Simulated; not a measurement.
## Quasi-harmonic thermodynamics of BeTe (F-43m)

Wanted: α(T), C_P(T) and B(T) of BeTe in the quasi-harmonic approximation.

Experimental results on record:
- bulk modulus 67 GPa near room temperature (given in “High-Throughput Prediction of Finite-Temperature Properties using the Quasi-Harmonic Approximation”, 2016, arXiv:1603.06924)

Main program and level: unnamed code; DFT RPBE, scalar-relativistic, plane waves, PAW.

The database entry behind the starting cell differs from later determinations by our own check (an axis about 1.5 % short against later determinations), so it need not match the best structure at ambient conditions.

### Step 1. Starting point

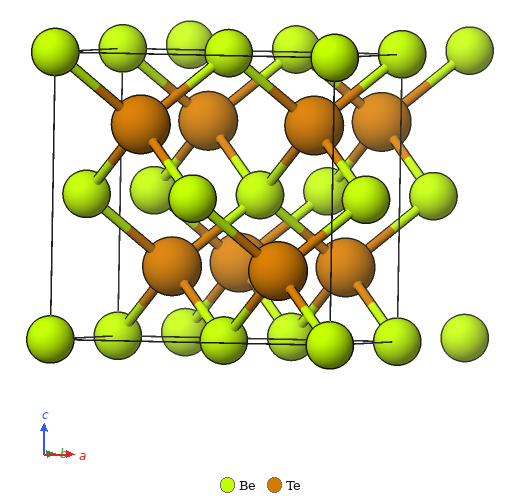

The cell as given, slightly off an axis (beryllium green, tellurium orange). 1×2×1 cells are drawn. This picture shows the conventional cell, with its axes. Bonds to atoms that aren't drawn are left out. Some periodic images of atoms are drawn too.

### Step 2. Probe on a coarse mesh

A cheap single point shows whether the cell is a metal or an insulator and how far it is from rest; that sets the k-mesh and the occupations of what follows.

Input file input.yaml:

```yaml
crystal:
  lattice:
    - [0.0, 2.77, 2.77]
    - [2.77, 0.0, 2.77]
    - [2.77, 2.77, 0.0]
  atoms:
    - { symbol: Be, position: [0.0, 0.0, 0.0] }
    - { symbol: Te, position: [0.25, 0.25, 0.25] }
kpoints:
  mp_grid: { grid: [6, 6, 6] }
hamiltonian:
  xc: rpbe
scf:
  occupations: { method: gaussian, width: 0.1 }
output:
  forces: true
  stress: true
  eigenvalues: true
```

On the command line:

```bash
> dft run input.yaml --threads 2 --pin off --max-ram 5120MiB --backend cpu --events-out ev --progress --plain --runs-dir out
```

Numbers of over 12 decimals in the logs are rounded to 6 here.

Output:

```text
Engine: dft, aarch64-unknown-linux-gnu
Pseudopotentials: kind: paw
Pseudopotential: Be, paw, valence charge 2, recommended cutoff 420 eV (normal), Be.paw
Pseudopotential: Te, paw, valence charge 16, recommended cutoff 420 eV (normal), Te.paw
Functional definition: RPBE
  parameter kappa = 0.804
  parameter beta = 0.066725
  exchange = rpbe_x(kappa = kappa, mu = beta*pi^2/3)
  correlation = pbe_c(beta = beta)
Crystal: 2 atoms, lattice volume = 42.508 Å³
Basis set: ecut = 420 eV, 869 PW (Γ), exchange–correlation on 54×54×54 points (8 copies of the dense FFT grid, shifted against one another)
Bands: 13, of which v1, the nominal top of the filled ones, is band 9 counted from 1 (8 counted from 0)
Symmetry: 24 space group operations
Space group: F-43m (ITA 216), of the structure as read, at distance tolerance 3.5e-5 Å
k-points: 16 of 216 (time reversal used)
Non-local potential: Be, projectors of the file, l = 0: 2, l = 1: 2, l = 2: 1
Non-local potential: Te, projectors of the file, l = 0: 2, l = 1: 2, l = 2: 2, l = 3: 2
PAW form: soft (Blöchl's): semilocal exchange-correlation on the pseudo side does not see the compensation charge
PAW frozen core: Be, regenerated for the run's functional, and the local potential with it (the file was generated under x = pbe(κ = 0.804, μ = 0.219515), c = pbe(β = 0.066725))
PAW frozen core: Te, regenerated for the run's functional, and the local potential with it (the file was generated under x = pbe(κ = 0.804, μ = 0.219515), c = pbe(β = 0.066725))
PAW one-centre angular grid: Be, 110 points (default); XC on 64 Gauss nodes
PAW one-centre angular grid: Te, 590 points (default); XC on 64 Gauss nodes
Initial density: superposition of atomic densities (neutral atoms: chi_scale 0, normalization atom), corrected by the library's trained network
Initial wavefunctions: pseudopotential atomic-orbital guess
Functional: x = rpbe, c = pbe(β = 0.066725)
SCF iter   1: F=—  HF=-7083.168267 eV  |F-HF|=—  |Δ(HF+E_count)|=         —  Δρ=1.69e-3  dr2=8.30e-4  ethr=1.77e-3  ⟨swp⟩=6.0  Hψ=1278  notcnv=0
preconditioner: auto → none  [insulator: Δε(μ)=1.940 eV  Ē_g=10.603 eV  σ=0.100 eV  W_gap=1.00  n_scr=14 (ndim 8)  ℏωp=16.1 eV  f_vac=0.007  D(μ)=0.00/eV (n_scr^D=0)  ε∞_Penn≈3.3]
SCF iter   2: F=—  HF=-7083.168326 eV  |F-HF|=—  |Δ(HF+E_count)|=   5.87e-5  Δρ=8.28e-4  dr2=2.98e-4  ethr=4.61e-6  ⟨swp⟩=2.2  Hψ=480  notcnv=0
SCF iter   3: F=—  HF=-7083.168329 eV  |F-HF|=—  |Δ(HF+E_count)|=   3.39e-6  Δρ=4.41e-4  dr2=4.86e-5  ethr=1.65e-6  ⟨swp⟩=2.8  Hψ=354  notcnv=0
SCF iter   4: F=—  HF=-7083.168444 eV  |F-HF|=—  |Δ(HF+E_count)|=   1.15e-4  Δρ=1.04e-4  dr2=6.82e-6  ethr=2.70e-7  ⟨swp⟩=3.0  Hψ=352  notcnv=0
SCF iter   5: F=—  HF=-7083.168442 eV  |F-HF|=—  |Δ(HF+E_count)|=   2.29e-6  Δρ=2.94e-5  dr2=5.30e-7  ethr=3.79e-8  ⟨swp⟩=3.0  Hψ=354  notcnv=0
SCF iter   6: F=-7083.168442 eV  HF=-7083.168442 eV  |F-HF|=3.13e-10  |Δ(HF+E_count)|=   1.55e-7  Δρ=2.22e-6  dr2=3.76e-9  ethr=5.56e-10  ⟨swp⟩=6.6  Hψ=1038  notcnv=0
SCF 1 converged in 6 iterations: F = -7083.168442 eV  dr2 = 3.76e-9
  greatest PAW one-centre occupation: 0.997 electrons in one spin orbital (limit 2), on the Te atom at site 1 (counted from 0), in its partial waves of l = 2
SCF converged after 6 iterations
Free energy (F): -7083.168442 eV
Harris-Foulkes:  -7083.168442 eV  (|F-HF|=3.13e-10)
Internal energy: -7083.168442 eV  (E = F + TS)
E sigma→0 (E₀):  -7083.168442 eV
Fermi energy:    9.161961 eV
--- Per-component energies (eV) ---
  E_band       = -256.696279
  E_kinetic    = 200.922146
  E_local      = -1326.168180  (includes V_loc(G=0)·N_el)
  E_nonlocal   = -306.042273
  E_hartree    = 840.684142
  E_xc         = -144.090130
  E_vxc        = -124.687575  (∫ρ·V_xc dr)
  E_paw        = -4732.512694  (= ΣΔE_a)
  E_vpaw       = -382.088768  (= ΣTr[D̂ρ^β])
  E_aug_tail   = -0.000209  (compensation charges beyond the density's cutoff)
  E_ewald      = -1615.915793
  E_core_change = -0.045450  (= ΣΔE_core)
  E_smearing   = -0.000000  (= −TS)
  E_closure    = -0.000000  (closes the sum)
  Σ components = -7083.168442   (vs F -7083.168442, Δ=0.00e0)
--- Forces (eV/Å), atoms counted from 1 ---
  atom   1  Be     0.00000000    -0.00000000    -0.00000000
  atom   2  Te     0.00000000    -0.00000000     0.00000000
  max |Σ_I F_I| component: 3.17e-16 eV/Å
--- Stress (GPa, compression-positive) ---
        6.029547      -0.000000      -0.000000
       -0.000000       6.029547       0.000000
       -0.000000       0.000000       6.029547
  P = ⅓ Tr σ = 6.0295 GPa (60.295 kbar)
--- Band table (eV; the first three rows and the last of 16) ---
  k-point 0: bands = [... 5 lower, -4.4272, 8.1871, 8.1871, 8.1871, 11.7950, 11.7950, 11.7950, 12.4771]
  k-point 1: bands = [... 5 lower, -4.1492, 6.1082, 7.7758, 7.7758, 11.8115, 12.3766, 12.3766, 14.3476]
  k-point 2: bands = [... 5 lower, -3.4449, 3.5100, 7.1980, 7.1980, 11.5583, 12.8467, 12.8467, 16.1688]
  k-point 15: bands = [... 5 lower, -2.3816, 3.1615, 4.5827, 4.8936, 11.9641, 12.5095, 15.7782, 16.0620]
```

Wall time 0.58 s (2 threads of Arm Neoverse V2, shared host); peak memory 0.27 GiB; 1 s of CPU time.

Numbers from this step:

```
pressure          : 6.030 GPa
gap on the k-mesh : 1.950 eV
volume per atom   : 21.25 Å³
```

The start is under 6.0 GPa at this level and looks like an insulator or semiconductor on this mesh.

### Step 3. Finding the static equilibrium

The vibrations must be taken about the equilibrium of this functional, not about the starting cell, so the structure is relaxed.

input.yaml, the sections that differ from step 2:

```yaml
kpoints:
  mp_grid: { grid: [8, 8, 8] }
scf:
  occupations: { method: gaussian, width: 0.02 }
relax:
  adjacent_minimum: "off"
  f_tol: 0.005
  max_steps: 80
  cell: { stress_tol: 0.05 }
# crystal, hamiltonian, output: as in step 2
```

Output:

```text
[...]
Crystal: 2 atoms, lattice volume = 42.508 Å³
Basis set: ecut = 420 eV, 869 PW (Γ), exchange–correlation on 54×54×54 points (8 copies of the dense FFT grid, shifted against one another)
Bands: 13, of which v1, the nominal top of the filled ones, is band 9 counted from 1 (8 counted from 0)
Symmetry: 24 space group operations
[...]
k-points: 29 of 512 (time reversal used)
[...]
SCF iter   1: F=—  HF=-7083.174434 eV  |F-HF|=—  |Δ(HF+E_count)|=         —  Δρ=1.67e-3  dr2=7.67e-4  ethr=1.77e-3  ⟨swp⟩=6.8  Hψ=2450  notcnv=0
[...]
SCF iter   6: F=-7083.174568 eV  HF=-7083.174568 eV  |F-HF|=2.80e-10  |Δ(HF+E_count)|=   2.19e-7  Δρ=2.26e-6  dr2=2.48e-9  ethr=5.56e-10  ⟨swp⟩=3.0  Hψ=1547  notcnv=0
SCF 1 converged in 6 iterations: F = -7083.174568 eV  dr2 = 2.48e-9
[...]
relax step   1: F+E_penalty+E_count = -7083.17456771 eV  Δ(F+E_penalty+E_count) = +0.000e0 eV  max|allowed force component| = 1.399e-16 eV/Å  Δτ_max = 0.0000 Å  P = +5.983 GPa  Ω = 42.508 Å³  (6 SCF iters, dr2 threshold 1.00e-7 eV, accepted)
Crystal: 2 atoms, lattice volume = 47.886 Å³
Basis set: ecut = 420 eV, 941 PW (Γ), exchange–correlation on 54×54×54 points (8 copies of the dense FFT grid, shifted against one another)
[...]
iter 1 solved again at ethr=3.21e-4 eV; its pass at ethr=3.10e-3 eV (dr2=5.78e-2 eV) is discarded
[...]
SCF iter   6: F=-7083.241368 eV  HF=-7083.241368 eV  |F-HF|=1.36e-8  |Δ(HF+E_count)|=   2.14e-6  Δρ=2.09e-6  dr2=1.46e-9  ethr=1.11e-9  ⟨swp⟩=7.0  Hψ=1984  notcnv=0
SCF 2 converged in 6 iterations: F = -7083.241368 eV  dr2 = 1.46e-9
relax step   2: F+E_penalty+E_count = -7083.24136819 eV  Δ(F+E_penalty+E_count) = -6.680e-2 eV  max|allowed force component| = 5.985e-17 eV/Å  Δτ_max = 0.0000 Å  P = -1.259 GPa  Ω = 47.886 Å³  energy of the carried Pulay correction = -8.168e-4 eV  (6 SCF iters, dr2 threshold 2.00e-7 eV, accepted)
Crystal: 2 atoms, lattice volume = 46.855 Å³
[...]
SCF iter   5: F=-7083.246190 eV  HF=-7083.246190 eV  |F-HF|=1.62e-8  |Δ(HF+E_count)|=   1.04e-6  Δρ=4.11e-6  dr2=4.57e-9  ethr=1.11e-9  ⟨swp⟩=6.7  Hψ=1907  notcnv=0
SCF 3 converged in 5 iterations: F = -7083.246190 eV  dr2 = 4.57e-9
relax step   3: F+E_penalty+E_count = -7083.24619042 eV  Δ(F+E_penalty+E_count) = -4.822e-3 eV  max|allowed force component| = 4.395e-17 eV/Å  Δτ_max = 0.0000 Å  P = -0.174 GPa  Ω = 46.855 Å³  energy of the carried Pulay correction = -6.679e-4 eV  (5 SCF iters, dr2 threshold 2.00e-7 eV, accepted)
[...]
relax step   4: F+E_penalty+E_count = -7083.24629888 eV  Δ(F+E_penalty+E_count) = -1.085e-4 eV  max|allowed force component| = 6.216e-17 eV/Å  Δτ_max = 0.0000 Å  P = +0.007 GPa  Ω = 46.694 Å³  energy of the carried Pulay correction = -6.443e-4 eV  (4 SCF iters, dr2 threshold 7.58e-8 eV, accepted)
Basis set: ecut = 420 eV, 941 PW (Γ), exchange–correlation on 60×60×60 points (8 copies of the dense FFT grid, shifted against one another)
[...]
SCF iter   6: F=-7083.247006 eV  HF=-7083.247006 eV  |F-HF|=1.28e-10  |Δ(HF+E_count)|=  5.78e-10  Δρ=1.53e-7  dr2=1.35e-11  ethr=1.00e-12  ⟨swp⟩=7.4  Hψ=1775  notcnv=0
SCF 5 converged in 6 iterations: F = -7083.247006 eV  dr2 = 1.35e-11
relax step   5: F+E_penalty+E_count = -7083.24700609 eV  Δ(F+E_penalty+E_count) = -7.072e-4 eV  max|allowed force component| = 3.816e-17 eV/Å  Δτ_max = 0.0000 Å  P = +0.012 GPa  Ω = 46.694 Å³  stress off target by 1.20e-2 GPa  SCF on the basis re-selected at this cell (its energy is not comparable with the rows above)  (6 SCF iters)
basis re-selected at this cell: Δ(F+E_penalty+E_count) = -7.072e-4 eV, ΔP = +0.005 GPa vs the last step (what re-selecting the basis moved, of the pressure what is left beyond the Pulay correction that the steps carried, after the strain that the cell walked since its last selection, with what the two solves' SCF thresholds leave and, on support functions, any second-order correction that the steps lacked; it is no measure of the basis error at this ecutwfc). The dense FFT grid was sized anew with the basis: this SCF ran on 30×30×30 points, the steps before it on 27×27×27, so part of this shift can come from that change (see relax.cell in the input reference). [rest of the remark cut]
SCF converged after 6 iterations
Free energy (F): -7083.247006 eV
[...]
Internal energy: -7083.247006 eV  (E = F + TS)
E sigma→0 (E₀):  -7083.247006 eV
Fermi energy:    8.011331 eV
[...]
--- Stress (GPa, compression-positive) ---
        0.011983       0.000000       0.000000
       -0.000000       0.011983      -0.000000
        0.000000       0.000000       0.011983
  P = ⅓ Tr σ = 0.0120 GPa (0.120 kbar)
--- Band table (eV; the first three rows and the last of 29) ---
  k-point 0: bands = [... 5 lower, -5.0733, 6.9150, 6.9150, 6.9150, 10.5169, 10.6032, 10.6032, 10.6032]
  k-point 1: bands = [... 5 lower, -4.9353, 5.6688, 6.6999, 6.6999, 10.4348, 10.9256, 10.9256, 11.8509]
  k-point 2: bands = [... 5 lower, -4.5569, 3.7656, 6.2916, 6.2916, 10.1933, 11.4404, 11.4404, 13.8053]
  k-point 28: bands = [... 5 lower, -3.3604, 2.5173, 3.4815, 3.9453, 12.2859, 12.4536, 12.6016, 12.9474]
--- Relaxed structure (4 steps of the walk, 4 accepted, 1 SCFs on fresh bases) ---
  F+E_penalty+E_count = -7083.24700609 eV   max|allowed force component| = 3.816e-17 eV/Å   (the final SCF, on the basis selected at the relaxed cell)
  cell:  # Å, volume = 46.6942 Å³
    - [0, 2.858102, 2.858102]
    - [2.858102, 0, 2.858102]
    - [2.858102, 2.858102, 0]
  atoms:
    - { symbol: Be, position: [0, 0, 0] }
    - { symbol: Te, position: [0.250000, 0.250000, 0.250000] }
```

Wall time 4.6 s (2 threads); peak memory 0.32 GiB.

Step by step:

| step | energy less that of the first step (eV) | largest force component (eV/Å) | pressure (GPa) | volume (Å³) |
| --- | --- | --- | --- | --- |
| 1 | 0.0000 | 0.0000 | 5.98 | 42.51 |
| 2 | -0.0668 | 0.0000 | -1.26 | 47.89 |
| 3 | -0.0716 | 0.0000 | -0.17 | 46.86 |
| 4 | -0.0717 | 0.0000 | 0.01 | 46.69 |
| 5* | -0.0724 | 0.0000 | 0.01 | 46.69 |

Relaxation steps marked * repeat the geometry before them on a plane-wave basis chosen anew for their cell, so energy and pressure can jump there.

Forces are held to the 24 operations that the run works with; a distortion that breaks them can't arise in this run.

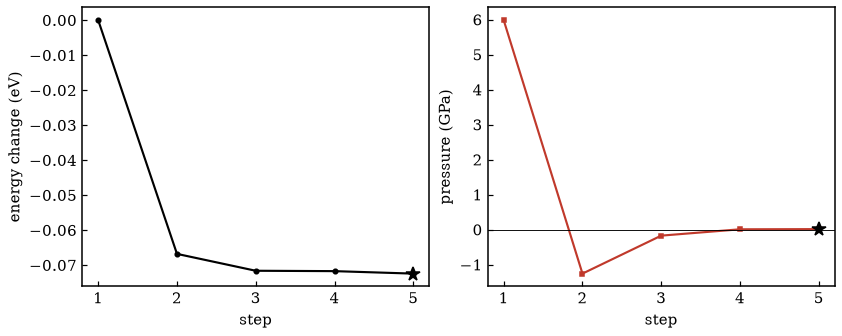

Energy and pressure along the relaxation. Stars mark steps on a basis chosen anew.

| conventional cell, symmetrised | before | after | change |
| --- | --- | --- | --- |
| a (Å) | 5.540 | 5.716 | +3.2 % |
| b (Å) | 5.540 | 5.716 | +3.2 % |
| c (Å) | 5.540 | 5.716 | +3.2 % |
| volume (Å³/atom) | 21.25 | 23.35 | +9.8 % |

Final coordinates:

```xyz
2
Lattice="0.0000 2.8581 2.8581 2.8581 0.0000 2.8581 2.8581 2.8581 0.0000" Properties=species:S:1:pos:R:3 pbc="T T T"
Be    0.0000    0.0000    0.0000
Te    1.4291    1.4291    1.4291
```

Numbers from this step:

| Item | Value |
| --- | --- |
| pressure | 0.01198 GPa |
| gap on the k-mesh | 2.193 eV |
| volume per atom | 23.35 Å³ |

The relaxation ends with a pressure of 0.01 GPa.

### Step 4. A second relaxation

The relaxation is run once more from where the first one ended, as the script does after a large change of volume or of the gap, with mesh and occupations reviewed.

input.yaml, as its differences from that of step 3:

```diff
@@ -2,5 +2,5 @@
   lattice:
-    - [0.0, 2.77, 2.77]
-    - [2.77, 0.0, 2.77]
-    - [2.77, 2.77, 0.0]
+    - [0.0, 2.8581015042, 2.8581015042]
+    - [2.8581015042, 0.0, 2.8581015042]
+    - [2.8581015042, 2.8581015042, 0.0]
   atoms:
```

Output:

```text
[...]
Crystal: 2 atoms, lattice volume = 46.694 Å³
Basis set: ecut = 420 eV, 941 PW (Γ), exchange–correlation on 60×60×60 points (8 copies of the dense FFT grid, shifted against one another)
Bands: 13, of which v1, the nominal top of the filled ones, is band 9 counted from 1 (8 counted from 0)
Symmetry: 24 space group operations
[...]
k-points: 29 of 512 (time reversal used)
[...]
k-point 28: bands = [... 5 lower, -3.3604, 2.5173, 3.4815, 3.9453, 12.2859, 12.4536, 12.6016, 12.9474]
--- Relaxed structure (1 steps of the walk, 1 accepted, 1 SCFs on fresh bases) ---
[...]
cell:  # Å, volume = 46.6942 Å³
    - [0.0, 2.8581015042, 2.8581015042]
    - [2.8581015042, 0.0, 2.8581015042]
    - [2.8581015042, 2.8581015042, 0.0]
  atoms:
    - { symbol: Be, position: [0.0, 0.0, 0.0] }
    - { symbol: Te, position: [0.25, 0.25, 0.25] }
[key lines of the parts left out:]
SCF converged after 4 iterations
Free energy (F): -7083.247006 eV
Fermi energy:    8.011324 eV
P = ⅓ Tr σ = 0.0120 GPa (0.120 kbar)
```

Elapsed: 2.5 s, on 2 threads; peak memory 0.31 GiB; 4.2 s of CPU time.

Little changed from the start: no atom moved by 0.005 Å and no cell edge by 0.1 %.

This step gave:

```
pressure : 0.01200 GPa
```

### Step 5. Tight relaxation

The thresholds are tightened for a last relaxation ahead of the phonons, and where mesh or smearing change with them the cell follows.

input.yaml, the sections that differ from step 4:

```yaml
scf:
  occupations: { method: fixed }
relax:
  adjacent_minimum: "off"
  f_tol: 0.001
  max_steps: 60
  cell: { stress_tol: 0.01 }
# crystal, kpoints, hamiltonian, output: as in step 4
```

Output:

```text
[...]
Crystal: 2 atoms, lattice volume = 46.694 Å³
Basis set: ecut = 420 eV, 941 PW (Γ), exchange–correlation on 60×60×60 points (8 copies of the dense FFT grid, shifted against one another)
Bands: 13, of which v1, the nominal top of the filled ones, is band 9 counted from 1 (8 counted from 0)
Symmetry: 24 space group operations
[...]
k-points: 29 of 512 (time reversal used)
[...]
k-point 28: bands = [... 5 lower, -3.3636, 2.5145, 3.4790, 3.9427, 12.2816, 12.4487, 12.5977, 12.9420]
--- Relaxed structure (2 steps of the walk, 2 accepted, 1 SCFs on fresh bases) ---
[...]
cell:  # Å, volume = 46.7090 Å³
    - [0, 2.858404, 2.858404]
    - [2.858404, 0, 2.858404]
    - [2.858404, 2.858404, 0]
  atoms:
    - { symbol: Be, position: [0, 0, 0] }
    - { symbol: Te, position: [0.25, 0.25, 0.25] }
[key lines of the parts left out:]
SCF converged after 5 iterations
Free energy (F): -7083.247007 eV
Fermi energy:    6.910934 eV
P = ⅓ Tr σ = -0.0048 GPa (-0.048 kbar)
```

It took 2.8 s on 2 threads; peak memory 0.31 GiB; 5.2 s of CPU time.

Little changed from the start: no atom moved by 0.005 Å and no cell edge by 0.1 %.

This step gave:

```yaml
pressure: -0.004753 GPa
```

The residual pressure is -0.0048 GPa, small enough for phonons.

### Step 6. A faulty attempt

This input was changed on purpose, to see how the program answers.

Input file input.yaml:

```yaml
crystal:
  lattice:
    - [0.0, 2.8584041498, 2.8584041498]
    - [2.8584041498, 0.0, 2.8584041498]
    - [2.8584041498, 2.8584041498, 0.0]
  atoms:
    - { symbol: Be, position: [0.0, 0.0, 0.0] }
    - { symbol: Te, position: [0.25, 0.25, 0.25] }
kpoints:
  mp_grid: { grid: [8, 8, 8] }
hamiltonian:
  xc: rpbe
scf:
  occupations: { method: fixed }
  max_iter: 60
output:
  eigenvalues: true
phonons:
  supercell: [2, 2, 2]
  qmesh: [4, 4, 4]
  thermal_expansion: {}
```

Output:

```text
Error: invalid value for `phonons.qmesh`: set beside supercell — each asks for the run's force constants: supercell solves them in one diagonal repeat, and qmesh at the wavevectors of a mesh, each in its own smallest supercell; remove one of the two (the mesh that the density of states and the thermodynamic sums are integrated on is interpolated_qmesh)
```

Run time: 0.01 s. Hardware: 2 threads; peak memory 0.05 GiB.

The program refused the input before any cycle.

The program's message: “Error: invalid value for `phonons.qmesh`: set beside supercell — each asks for the run's force constants: supercell solves them in one diagonal repeat, and qmesh at the wavevectors of a mesh, each in …”

The fault put into the input: a supercell and a q mesh together.

(Part 1 of 3 ends here.)

[Logs are printed without paths, hosts, clocks, repeated set-up lines and the standing remarks that a program may print on its own settings, such as how far it seeks lower states.]

[Hosts, paths, dates, database ids (printed as entryN), source tags and the programs' standing remarks are cut or masked in the printed files.]

[A step with changed settings may run another functional than the one named; its input shows which.]
